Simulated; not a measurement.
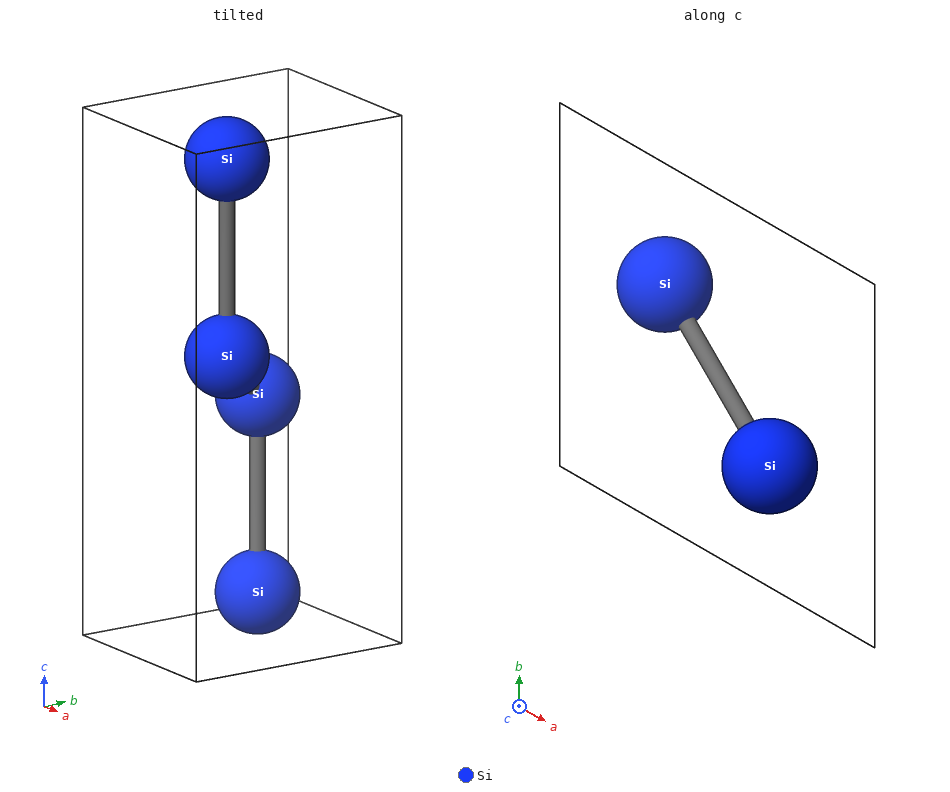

View slightly off an axis and along the c axis, drawn as a ball-and-stick model. One conventional unit cell is outlined, and atoms on its boundary appear in each equivalent place.

Si, space group P6_3/mmc (No. 194), a = 3.82 Å, b = 3.82 Å, c = 6.33 Å, α = 90.00°, β = 90.00°, γ = 120.00°.

Electronic-structure method: unnamed code, DFT PBEsol, scalar-relativistic, plane waves, PAW. Parameters: a basis cut at 420 eV, a 12×12×6 sampling of the Brillouin zone, no spin polarisation.

Does it come out as a metal, or with a gap?

A semiconductor at this level, with a gap of 0.30 eV on the k-mesh (the true edges may lie between mesh points, so the gap can be somewhat smaller).

The structure comes from a structure listed in the Materials Project. Relaxation method: DFT PBEsol, scalar-relativistic, plane waves, PAW.

Timing: the PBEsol cell relaxation behind this (4 atoms in its input) took 14 s on one thread of Arm Neoverse V1, with a peak memory of 0.36 GiB. The host was shared with other jobs. The program was a development build.
